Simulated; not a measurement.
## The complex V_C-V_C in C (Fd-3m) at charge −2

Wanted: the geometry of V_C-V_C at charge −2 in C (Fd-3m), and the states that it brings. We take a cell of 128 host atoms with 2 C taken out.

Main program and level: unnamed code; plane-wave PAW DFT, PBEsol; relaxation and single points of a defect supercell at fixed charge in a uniform background.

## 1. Starting point

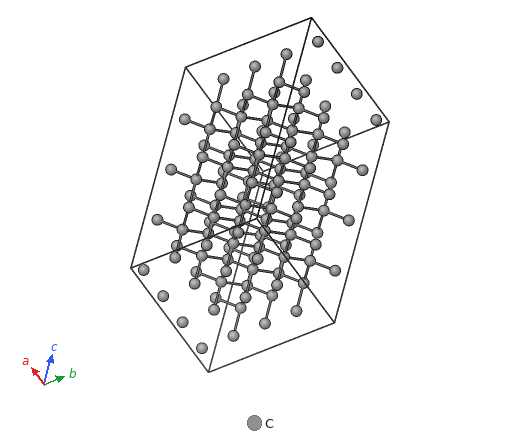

Start, viewed from a free direction; carbon grey. Bonds to atoms that aren't drawn are left out.

The cell holds 126 atoms: 126 C. Cell: a = 10.052 Å, b = 10.052 Å, c = 10.052 Å, α = 60.0°, β = 60.0°, γ = 60.0°. It derives from C (space group Fd-3m). Nearest the centre at fractional (0.406, 0.531, 0.531): C54 at 1.94 Å, C53 at 1.94 Å, C84 at 1.94 Å, C83 at 1.94 Å, C77 at 1.94 Å, C60 at 1.94 Å, C76 at 2.63 Å, C55 at 2.63 Å. The cell carries charge −2.

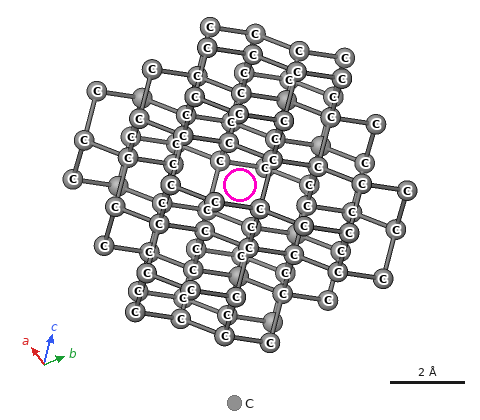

The atoms within 5 Å of the centre. A ring marks the centre wherever it is empty.

The host's dielectric constants go in as inputs: 5.87 for the electrons alone, 5.87 with the ions, from a response run on this crystal (DFPT, PBEsol) at that run's own cell.

The cell's shortest repeat is 10.1 Å.

Spin is on, and the cell's moment is fixed at 2 μB.

## 2. Relaxation, PBEsol

Random displacements of about 0.05 Å break the site symmetry at the start, so that the relaxation can reach a distorted minimum if there is one. Forces are taken at one point at (¼, ¼, ¼). The cell holds 2 electrons more than the neutral one, with a uniform background that keeps it neutral on the whole. The moment is locked at 2 μB to get this spin state; other moments, where tried, are runs of their own.

File qm2_M2.relax/input.yaml:

```yaml
crystal:
  lattice:
    - [0.0, 1.77688093, 1.77688093]
    - [1.77688093, 0.0, 1.77688093]
    - [1.77688093, 1.77688093, 0.0]
  atoms:
    - { symbol: C, position: [0.0, 0.0, 0.0] }
    - { symbol: C, position: [0.25, 0.25, 0.25] }
  supercell: [4, 4, 4]
  defects: [{ vacancy: 84 }, { vacancy: 53 }]
total_charge: -2
basis:
  ecutwfc: 420
  xc_grid: 2
hamiltonian:
  xc: pbesol
  pseudopotentials: { kind: paw, paw: { folder: soft_1 }, xc_functional: pbe }
kpoints:
  mp_grid: { grid: [1, 1, 1], shift: [0.25, 0.25, 0.25] }
magnetization:
  spin_polarized: true
  initial_magnetization: 2
  spin_locking: { lock_magnetization: hard }
scf:
  occupations: { method: fixed }
  max_iter: 60
output:
  forces: true
  charged_corrections:
    epsilon: 5.87
    static_epsilon: 5.87
    defect_position: [0.40625, 0.53125, 0.53125]
relax:
  f_tol: 0.02
  max_steps: 80
  random_displacement: { amplitude: 0.05, seed: 42 }
checkpoint:
  write: "../qm2_M2.relax.run"
  compress: false
  write_wavefunctions: true
  write_every: 100000
```

On the command line:

```bash
> dft run input.yaml --threads 4 --pin off --max-ram 15073MiB --backend cpu --events-out ev --progress --plain --runs-dir out
```

Numbers of over 12 decimals in the logs are rounded to 6 here.

Output:

```text
[... repeated set-up lines and file paths are left out, and long positions are rounded to six places ...]
Engine: dft, aarch64-unknown-linux-gnu
Pseudopotentials: kind: paw
Pseudopotential: C, paw, valence charge 4, recommended cutoff 420 eV (normal), soft_1/C.paw
Functional definition: PBEsol
  exchange = pbesol_x
  correlation = pbesol_c
Crystal: 126 atoms, lattice volume = 718.100 Å³
Basis set: ecut = 420 eV, 14163 PW (Γ), exchange–correlation on 144×144×144 points (8 copies of the dense FFT grid, shifted against one another)
Bands: 380, of which v1, the nominal top of the filled ones, is band 253 counted from 1 (252 counted from 0)
Symmetry: 1 space group operations
k-points: 1
Non-local potential: C, projectors of the file, l = 0: 2, l = 1: 2, l = 2: 1
PAW form: soft (Blöchl's): semilocal exchange-correlation on the pseudo side does not see the compensation charge
PAW frozen core: C, regenerated for the run's functional, and the local potential with it (the file was generated under x = pbe(κ = 0.804, μ = 0.219515), c = pbe(β = 0.066725))
PAW one-centre angular grid: C, 110 points (default); XC on 64 Gauss nodes
Initial density: superposition of atomic densities (chi_scale 0.1, normalization cell)
Starting moments: Σ|m| = 2 μB on 126 of 126 sites
Initial wavefunctions: pseudopotential atomic-orbital guess
Functional: x = pbesol(κ = 0.804, μ = 0.123457), c = pbesol(β = 0.046)
SCF iter   1: F=—  HF=-31065.655928 eV  |F-HF|=—  |Δ(HF+E_count)|=         —  Δρ=6.92e-2 (↑6.92e-2 ↓6.87e-2)  dr2=9.63e1  dr2_m=3.29e-1  M=2.000 μB ∫|m|=2.003 μB  β_m=0.30  ethr=3.10e-3  ⟨swp⟩=5.0  Hψ=2570  notcnv=0  defer=242
preconditioner: auto → Resta (q_TF=auto, 2.574 Å⁻¹)  ε∞=4.3  [insulator: Δε(μ)=0.213 eV  Ē_g=17.079 eV  n_scr=180 (ndim 8)  ℏωp=31.2 eV  f_vac=0.000  ε∞_Penn≈4.3]
spin=Collinear: Resta preconditioning applied to the charge; magnetization (m = ρ↑ − ρ↓) channel mixes plain (no charge-response kernel on spin).
SCF iter   2: F=—  HF=-31048.620472 eV  |F-HF|=—  |Δ(HF+E_count)|=    1.70e1  Δρ=5.03e-2 (↑5.01e-2 ↓5.03e-2)  dr2=5.09e1  dr2_m=3.17e-1  M=2.000 μB ∫|m|=2.014 μB  β_m=0.65  ethr=3.10e-3  ⟨swp⟩=3.0  Hψ=1290  notcnv=0  defer=246
SCF iter   3: F=—  HF=-31031.657446 eV  |F-HF|=—  |Δ(HF+E_count)|=    1.70e1  Δρ=2.14e-2 (↑1.38e-2 ↓2.14e-2)  dr2=1.23e1  dr2_m=2.84e-1  M=2.000 μB ∫|m|=2.176 μB  β_m=0.53  ethr=3.10e-3  ⟨swp⟩=3.0  Hψ=1040  notcnv=0  defer=250
SCF iter   4: F=—  HF=-31029.710763 eV  |F-HF|=—  |Δ(HF+E_count)|=    1.95e0  Δρ=9.15e-3 (↑5.06e-3 ↓9.15e-3)  dr2=1.56e0  dr2_m=6.59e-2  M=2.000 μB ∫|m|=2.172 μB  β_m=0.57  ethr=2.42e-3  ⟨swp⟩=3.0  Hψ=795  notcnv=0  defer=249
SCF iter   5: F=—  HF=-31029.581629 eV  |F-HF|=—  |Δ(HF+E_count)|=   1.29e-1  Δρ=4.09e-3 (↑3.14e-3 ↓4.09e-3)  dr2=4.00e-1  dr2_m=8.40e-3  M=2.000 μB ∫|m|=2.189 μB  β_m=0.71  ethr=3.08e-4  ⟨swp⟩=3.0  Hψ=604  notcnv=0  defer=250
SCF iter   6: F=—  HF=-31029.645418 eV  |F-HF|=—  |Δ(HF+E_count)|=   6.38e-2  Δρ=3.58e-3 (↑2.40e-3 ↓3.58e-3)  dr2=4.02e-1  dr2_m=4.99e-3  M=2.000 μB ∫|m|=2.239 μB  β_m=0.73  ethr=7.90e-5  ⟨swp⟩=3.5  Hψ=1035  notcnv=0  defer=250
SCF iter   7: F=—  HF=-31029.614542 eV  |F-HF|=—  |Δ(HF+E_count)|=   3.09e-2  Δρ=1.38e-3 (↑7.06e-4 ↓1.38e-3)  dr2=3.56e-2  dr2_m=2.33e-3  M=2.000 μB ∫|m|=2.203 μB  β_m=0.63  ethr=7.90e-5  ⟨swp⟩=2.5  Hψ=532  notcnv=0  defer=250
SCF iter   8: F=—  HF=-31029.610439 eV  |F-HF|=—  |Δ(HF+E_count)|=   4.10e-3  Δρ=7.43e-4 (↑2.42e-4 ↓7.43e-4)  dr2=5.69e-3  dr2_m=1.03e-3  M=2.000 μB ∫|m|=2.207 μB  β_m=0.81  ethr=7.04e-6  ⟨swp⟩=3.0  Hψ=609  notcnv=0  defer=250
SCF iter   9: F=—  HF=-31029.609814 eV  |F-HF|=—  |Δ(HF+E_count)|=   6.25e-4  Δρ=3.66e-4 (↑1.77e-4 ↓3.66e-4)  dr2=1.19e-3  dr2_m=3.51e-4  M=2.000 μB ∫|m|=2.212 μB  β_m=0.91  ethr=1.12e-6  ⟨swp⟩=2.5  Hψ=860  notcnv=0  defer=248
SCF iter  10: F=—  HF=-31029.610186 eV  |F-HF|=—  |Δ(HF+E_count)|=   3.72e-4  Δρ=2.97e-4 (↑6.35e-5 ↓2.97e-4)  dr2=1.15e-3  dr2_m=1.43e-4  M=2.000 μB ∫|m|=2.223 μB  β_m=0.91  ethr=2.34e-7  ⟨swp⟩=3.0  Hψ=956  notcnv=0  defer=249
SCF iter  11: F=—  HF=-31029.610313 eV  |F-HF|=—  |Δ(HF+E_count)|=   1.26e-4  Δρ=1.68e-4 (↑7.89e-5 ↓1.68e-4)  dr2=3.55e-4  dr2_m=6.35e-5  M=2.000 μB ∫|m|=2.232 μB  β_m=0.95  ethr=2.27e-7  ⟨swp⟩=3.0  Hψ=1002  notcnv=0  defer=249
SCF iter  12: F=—  HF=-31029.610454 eV  |F-HF|=—  |Δ(HF+E_count)|=   1.42e-4  Δρ=9.67e-5 (↑7.59e-5 ↓9.67e-5)  dr2=1.02e-4  dr2_m=3.44e-5  M=2.000 μB ∫|m|=2.242 μB  β_m=0.97  ethr=7.01e-8  ⟨swp⟩=3.0  Hψ=1026  notcnv=0  defer=249
SCF iter  13: F=—  HF=-31029.610578 eV  |F-HF|=—  |Δ(HF+E_count)|=   1.24e-4  Δρ=8.01e-5 (↑7.01e-5 ↓8.01e-5)  dr2=5.56e-5  dr2_m=2.91e-5  M=2.000 μB ∫|m|=2.259 μB  β_m=0.98  ethr=2.01e-8  ⟨swp⟩=3.0  Hψ=1069  notcnv=0  defer=250
SCF iter  14: F=—  HF=-31029.610647 eV  |F-HF|=—  |Δ(HF+E_count)|=   6.87e-5  Δρ=7.24e-5 (↑7.24e-5 ↓4.13e-5)  dr2=2.54e-5  dr2_m=1.96e-5  M=2.000 μB ∫|m|=2.270 μB  β_m=0.78  ethr=1.10e-8  ⟨swp⟩=3.0  Hψ=1030  notcnv=0  defer=250
SCF iter  15: F=—  HF=-31029.610748 eV  |F-HF|=—  |Δ(HF+E_count)|=   1.01e-4  Δρ=4.98e-5 (↑4.98e-5 ↓4.79e-5)  dr2=3.65e-6  dr2_m=1.50e-5  M=2.000 μB ∫|m|=2.291 μB  β_m=1.00  ethr=1.98e-9  ⟨swp⟩=2.0  Hψ=2262  notcnv=0
SCF iter  16: F=—  HF=-31029.610844 eV  |F-HF|=—  |Δ(HF+E_count)|=   9.58e-5  Δρ=4.30e-5 (↑4.30e-5 ↓3.61e-5)  dr2=5.89e-6  dr2_m=9.58e-6  M=2.000 μB ∫|m|=2.318 μB  β_m=0.31  ethr=7.22e-10  ⟨swp⟩=5.0  Hψ=2204  notcnv=0
SCF iter  17: F=—  HF=-31029.610894 eV  |F-HF|=—  |Δ(HF+E_count)|=   5.01e-5  Δρ=2.96e-5 (↑2.96e-5 ↓2.00e-5)  dr2=3.45e-6  dr2_m=3.68e-6  M=2.000 μB ∫|m|=2.337 μB  β_m=0.65  ethr=7.22e-10  ⟨swp⟩=5.0  Hψ=2171  notcnv=0
SCF iter  18: F=—  HF=-31029.610933 eV  |F-HF|=—  |Δ(HF+E_count)|=   3.97e-5  Δρ=1.24e-5 (↑1.24e-5 ↓8.37e-6)  dr2=1.72e-6  dr2_m=4.84e-7  M=2.000 μB ∫|m|=2.377 μB  β_m=0.82  ethr=6.81e-10  ⟨swp⟩=6.0  Hψ=2313  notcnv=0
SCF iter  19: F=-31029.610934 eV  HF=-31029.610935 eV  |F-HF|=1.06e-6  |Δ(HF+E_count)|=   1.42e-6  Δρ=8.50e-6 (↑5.29e-6 ↓8.50e-6)  dr2=1.42e-6  dr2_m=1.25e-7  M=2.000 μB ∫|m|=2.373 μB  ethr=3.40e-10  ⟨swp⟩=4.0  Hψ=1748  notcnv=0
SCF 1 converged in 19 iterations: F = -31029.610934 eV  dr2 = 1.42e-6
  greatest PAW one-centre occupation: 0.682 electrons in one spin orbital (limit 2), on the C atom at site 83 (counted from 0), in its partial waves of l = 0
relax step   1: F+E_penalty+E_count = -31029.61093365 eV  Δ(F+E_penalty+E_count) = +0.000e0 eV  max|allowed force component| = 3.288e0 eV/Å  Δτ_max = 0.0000 Å  (19 SCF iters, dr2 threshold 1.00e-5 eV, accepted)
[... the SCF cycles and remarks between the steps are left out from here to the last step ...]
[...]
SCF iter   6: F=—  HF=-31037.449602 eV  |F-HF|=—  |Δ(HF+E_count)|=   1.72e-6  Δρ=1.36e-5 (↑9.74e-6 ↓1.36e-5)  dr2=4.71e-7  dr2_m=8.40e-7  M=2.000 μB ∫|m|=2.203 μB  β_m=0.82  ethr=7.88e-10  ⟨swp⟩=3.0  Hψ=938  notcnv=0  defer=238
SCF iter   7: F=—  HF=-31037.449604 eV  |F-HF|=—  |Δ(HF+E_count)|=   2.77e-6  Δρ=5.54e-6 (↑4.86e-6 ↓5.54e-6)  dr2=3.31e-7  dr2_m=1.24e-7  M=2.000 μB ∫|m|=2.203 μB  β_m=0.84  ethr=9.31e-11  ⟨swp⟩=4.0  Hψ=1163  notcnv=0  defer=238
SCF iter   8: F=—  HF=-31037.449605 eV  |F-HF|=—  |Δ(HF+E_count)|=   3.42e-7  Δρ=3.69e-6 (↑2.79e-6 ↓3.69e-6)  dr2=1.57e-7  dr2_m=4.63e-8  M=2.000 μB ∫|m|=2.203 μB  β_m=0.85  ethr=6.53e-11  ⟨swp⟩=3.0  Hψ=1030  notcnv=0  defer=238
iter 9 did not close the SCF: its close was put off for a magnetic moment that had not settled (scf_convergence_deferred on its scf_iter line)
SCF iter   9: F=-31037.449605 eV  HF=-31037.449605 eV  |F-HF|=2.42e-8  |Δ(HF+E_count)|=   7.68e-8  Δρ=2.57e-6 (↑2.30e-6 ↓2.57e-6)  dr2=1.13e-8  dr2_m=3.71e-8  M=2.000 μB ∫|m|=2.203 μB  β_m=0.93  ethr=1.98e-11  ⟨swp⟩=4.0  Hψ=1799  notcnv=0
iter 10 did not close the SCF: its close was put off for a magnetic moment that had not settled (scf_convergence_deferred on its scf_iter line)
SCF iter  10: F=-31037.449605 eV  HF=-31037.449605 eV  |F-HF|=2.55e-8  |Δ(HF+E_count)|=   7.38e-8  Δρ=2.49e-6 (↑2.11e-6 ↓2.49e-6)  dr2=5.83e-9  dr2_m=3.42e-8  M=2.000 μB ∫|m|=2.203 μB  β_m=0.96  ethr=2.22e-12  ⟨swp⟩=1.0  Hψ=1826  notcnv=0
iter 11 did not close the SCF: its close was put off for a magnetic moment that had not settled (scf_convergence_deferred on its scf_iter line)
SCF iter  11: F=-31037.449605 eV  HF=-31037.449605 eV  |F-HF|=2.34e-8  |Δ(HF+E_count)|=   1.24e-7  Δρ=2.23e-6 (↑1.97e-6 ↓2.23e-6)  dr2=2.53e-9  dr2_m=2.88e-8  M=2.000 μB ∫|m|=2.203 μB  β_m=0.98  ethr=1.15e-12  ⟨swp⟩=1.0  Hψ=2201  notcnv=0
iter 12 did not close the SCF: its close was put off for a magnetic moment that had not settled (scf_convergence_deferred on its scf_iter line)
SCF iter  12: F=-31037.449605 eV  HF=-31037.449605 eV  |F-HF|=5.92e-9  |Δ(HF+E_count)|=   3.16e-7  Δρ=1.67e-6 (↑1.60e-6 ↓1.67e-6)  dr2=9.87e-9  dr2_m=1.61e-8  M=2.000 μB ∫|m|=2.203 μB  β_m=0.99  ethr=1.00e-12  ⟨swp⟩=1.0  Hψ=2513  notcnv=0
iter 13 did not close the SCF: its close was put off for a magnetic moment that had not settled (scf_convergence_deferred on its scf_iter line)
SCF iter  13: F=-31037.449606 eV  HF=-31037.449606 eV  |F-HF|=2.13e-8  |Δ(HF+E_count)|=   3.30e-7  Δρ=1.46e-6 (↑7.61e-7 ↓1.46e-6)  dr2=2.99e-8  dr2_m=4.78e-9  M=2.000 μB ∫|m|=2.203 μB  β_m=1.00  ethr=1.00e-12  ⟨swp⟩=1.0  Hψ=2721  notcnv=0
SCF iter  14: F=-31037.449606 eV  HF=-31037.449606 eV  |F-HF|=1.95e-9  |Δ(HF+E_count)|=   4.59e-8  Δρ=5.49e-7 (↑4.70e-7 ↓5.49e-7)  dr2=3.52e-9  dr2_m=1.16e-9  M=2.000 μB ∫|m|=2.203 μB  ethr=1.00e-12  ⟨swp⟩=1.0  Hψ=2492  notcnv=0
SCF 7 converged in 14 iterations: F = -31037.449606 eV  dr2 = 3.52e-9
relax step   7: F+E_penalty+E_count = -31037.44960572 eV  Δ(F+E_penalty+E_count) = -7.890e-4 eV  max|allowed force component| = 9.157e-3 eV/Å  Δτ_max = 0.0026 Å  (14 SCF iters, accepted)
NSCF: frozen V_eff on 1 k-points
the band table was solved once a step of the walk had ended and its energy, with any forces and stress, was formed, with the checks that follow a solve (3744 applications of the Hamiltonian). They found nothing against the state; [...]
SCF converged after 14 iterations
Stability checked in part: among states of this total moment the steps that led to this state did not find it unstable. No probe was made; neither looks for a lower state of another moment (fixed_total_moment; see scf.lower_state_search)
Magnetization: 2.0000 μB (254.0000 up, 252.0000 down)
Absolute magnetization: 2.2045 μB (∫|ρ↑−ρ↓|, with the PAW one-centre terms)
Spin contamination: 0.0062 ħ² per cell (⟨S²⟩ above its minimum at these occupations)
Per-site moments (μB) at R_I (Å): [(0.000401638, 0.634949), (0.000230265, 0.634883), (0.001124, 0.634653), [... 123 left out ...]
Free energy (F): -31037.449606 eV
Harris-Foulkes:  -31037.449606 eV  (|F-HF|=1.95e-9)
Internal energy: -31037.449606 eV  (E = F + TS)
E sigma→0 (E₀):  -31037.449606 eV
Fermi energy:    15.239434 (↑ 15.239434, ↓ 15.232839) eV
--- Per-component energies (eV) ---
  E_band       = 2132.059435
  E_kinetic    = 11389.231664
  E_local      = -7480.919499  (includes V_loc(G=0)·N_el)
  E_nonlocal   = 2903.581090
  E_hartree    = 1870.754794
  E_xc         = -5998.340276
  E_vxc        = -7432.412996  (∫ρ·V_xc dr)
  E_paw        = -12109.989128  (= ΣΔE_a)
  E_vpaw       = -988.932801  (= ΣTr[D̂ρ^β])
  E_aug_tail   = 0.002569  (compensation charges beyond the density's cutoff)
  E_ewald      = -21614.429482
  E_core_change = 2.658661  (= ΣΔE_core)
  E_smearing   = -0.000000  (= −TS)
  E_closure    = -0.000000  (closes the sum)
  E_deformation_potential = -42.935032  (in the stress; not in F)
  Σ components = -31037.449606   (vs F -31037.449606, Δ=0.00e0)
--- Forces (eV/Å), atoms counted from 1 ---
  atom   1  C      0.00062932    -0.00078972     0.00080600
  atom   2  C     -0.00066094     0.00061960    -0.00187808
  [... 50 atoms left out ...]
  atom  53  C      0.00285255     0.00436301    -0.00291636
  atom  54  C     -0.00855902    -0.00307985     0.00298722
  [... 5 atoms left out ...]
  atom  60  C      0.00413028    -0.00036902     0.00545677
  [... 16 atoms left out ...]
  atom  77  C     -0.00322396     0.00185200    -0.00915679
  atom  78  C      0.00090980    -0.00085047     0.00491284
  [... 4 atoms left out ...]
  atom  83  C      0.00805412     0.00333442    -0.00107581
  atom  84  C     -0.00400695    -0.00281507     0.00130242
  atom  85  C     -0.00146660    -0.00246677    -0.00550377
  [... 3 atoms left out ...]
  atom  89  C     -0.00221964    -0.00062519     0.00316227
  [... 1 atom left out ...]
  atom  91  C      0.00255428    -0.00113646     0.00530288
  [... 35 atoms left out ...]
  max |Σ_I F_I| component: 4.25e-6 eV/Å
--- Charged-cell corrections in eV (Makov–Payne, q = -2.000 e, ε = 5.870) ---
  F (periodic)     = -31037.449606  (uncorrected; the corrections below are reported, never added to it)
  E_corr1          = +1.582420  (monopole, q²α_M/2εL)
  F Makov-Payne    = -31035.867186  (F + E_corr1; no measured alignment; for a localised charge, not one spread in a band: unchecked)
  no potential alignment in this run, which stands beside a crystal: run the host's input off dft write-host-input, and read the two finished runs by dft place-levels (neither reads a slab, a wire or a sheet, whose cell leaves a vacuum)
--- Band table (eV) ---
  k-point 0 ↑: bands = ["-8.3982", "-7.5226", "-6.9948", "-6.9763", [... 372 left out ...] "24.0069", "24.0386", "24.0943", "24.1248"]
  k-point 0 ↓: bands = ["-8.3873", "-7.5134", "-6.9867", "-6.9689", [... 372 left out ...] "24.0256", "24.0587", "24.1213", "24.1371"]
--- Relaxed structure (7 steps of the walk, 6 accepted, 0 SCFs on fresh bases) ---
  F+E_penalty+E_count = -31037.44960572 eV   max|allowed force component| = 9.157e-3 eV/Å
  atoms:
    - { symbol: C, position: [0.000762, -0.000218, -0.000485] }
    - { symbol: C, position: [0.063258, 0.062433, 0.062145] }
    [... 50 atoms left out ...]
    - { symbol: C, position: [0.246476, 0.495992, 0.495610] }
    - { symbol: C, position: [0.248625, 0.496027, 0.757999] }
    [... 5 atoms left out ...]
    - { symbol: C, position: [0.248628, 0.758142, 0.495750] }
    [... 16 atoms left out ...]
    - { symbol: C, position: [0.565347, 0.304109, 0.565928] }
    - { symbol: C, position: [0.500421, 0.251157, 0.748104] }
    [... 4 atoms left out ...]
    - { symbol: C, position: [0.565336, 0.566206, 0.303704] }
    - { symbol: C, position: [0.567495, 0.566242, 0.566099] }
    - { symbol: C, position: [0.501059, 0.500172, 0.747457] }
    [... 3 atoms left out ...]
    - { symbol: C, position: [0.500402, 0.748353, 0.250893] }
    [... 1 atom left out ...]
    - { symbol: C, position: [0.501045, 0.747619, 0.499938] }
    [... 35 atoms left out ...]
```

The job ended after 6.9 min (4 threads of Arm Neoverse V2, shared host; peak memory 3.2 GiB).

Step by step:

```
step  energy less that of the first step (eV)  largest force component (eV/Å)
   1                                   0.0000                          3.2879
   2                                  -6.2462                          1.8707
   3                                  -7.8242                          0.2144
   4                                  -7.4706                          1.7011
   5                                  -7.8374                          0.0415
   6                                  -7.8379                          0.0528
   7                                  -7.8387                          0.0092
```

Relaxation step 4 was tried and not accepted.

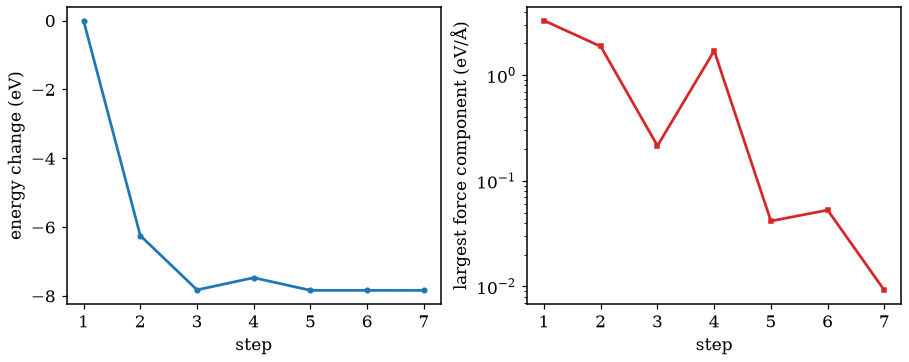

Energy and largest force along the relaxation.

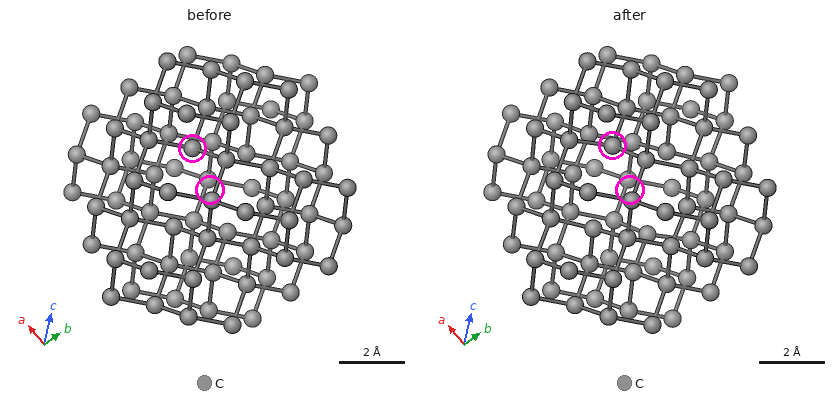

Before and after: the atoms that start within 5 Å of the centre. C84, which moves most, is ringed if it is among them. A ring with no atom in it marks the empty centre.

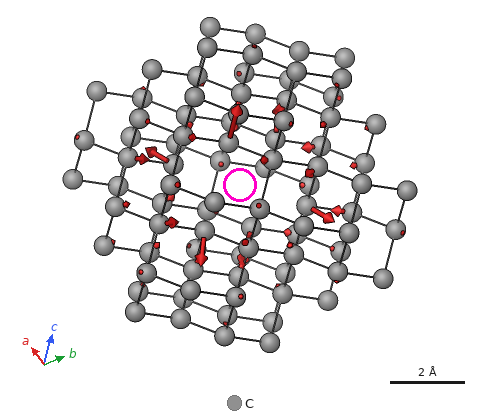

Displacements in the relaxation from the typed sites near the centre, exaggerated, the mean shift taken out; the longest in the cell stands for 0.10 Å. A ring marks the centre wherever it is empty.

The atoms that moved most (Å, from the sites as typed, ahead of the random displacement, the mean shift of all atoms taken out):

```
atom      dx      dy      dz  length
 C84   0.056   0.059   0.058   0.100
 C53  -0.056  -0.059  -0.058   0.100
 C54   0.032   0.045  -0.042   0.070
 C83  -0.032  -0.045   0.042   0.070
 C60   0.031  -0.042   0.044   0.069
 C77  -0.031   0.042  -0.044   0.068
C113   0.023  -0.014  -0.020   0.034
 C24  -0.023   0.014   0.020   0.034
```

The largest force component ends at 0.0092 eV/Å, within the tolerance of 0.02 eV/Å. The energy fell by 7.84 eV, counted from the randomly displaced start.

The atoms nearest to the centre after the run:

```
atom  distance (Å)
 C54         1.993
 C60         1.994
 C77         2.000
 C83         2.003
 C53         2.026
 C84         2.033
 C55         2.600
 C61         2.601
 C76         2.604
 C82         2.606
 C46         2.608
 C52         2.610
 C48         2.611
 C85         2.612
 C91         2.612
 C59         2.614
```

[end of part 1 of 2]

[Logs are printed without paths, hosts, clocks, repeated set-up lines and the standing remarks that a program may print on its own settings, such as how far it seeks lower states.]

[Hosts, paths, dates, database ids (printed as entryN), source tags and the programs' standing remarks are cut or masked in the printed files.]

[A defect's name tells the site on which it was built; relaxed atoms can leave that site.]

[For some hosts the program warned that the k-mesh of the response run may be too coarse for force constants and the static dielectric constant; such warnings are not shown here.]
